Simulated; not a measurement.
# Structure of EuS

EuS (space group Fm3̄m, No. 225); a = 5.655 Å. Cell and atoms were relaxed with LDA.

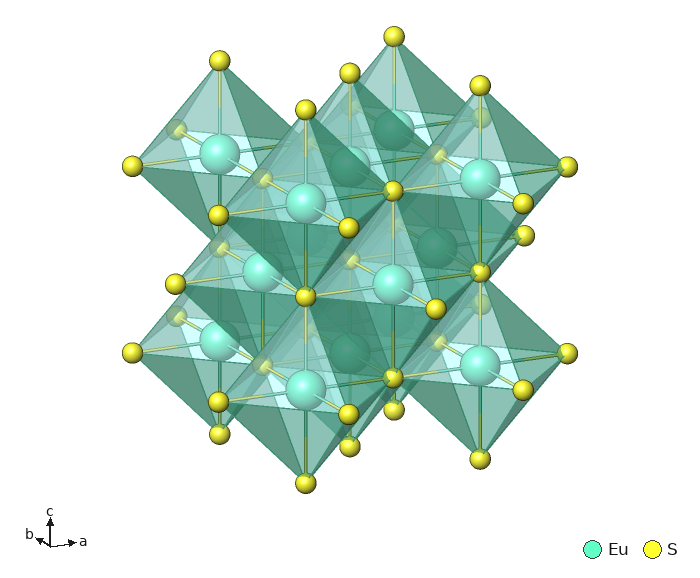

The Eu atoms sit inside the shaded polyhedra. The frame is the conventional cell. Atoms beyond the cell are drawn where they complete the neighbours of those inside.

Around each Eu lie six S, at the corners of a regular octahedron, 2.83 Å away. The EuS₆ octahedra share edges and corners with one another. Each S is bound to six Eu. The bonds link all atoms into one three-dimensional net.

The conventional cell holds 4 formula units in 180.8 Å³, which makes a density of 6.76 g/cm³.

Run time: 23 s on 4 threads of Intel Xeon at 2.60GHz (Ice Lake), shared host (cell relaxation, LDA, spin-polarised, EuS, 2 atoms, k-mesh 16×16×16, cutoff 420 eV).
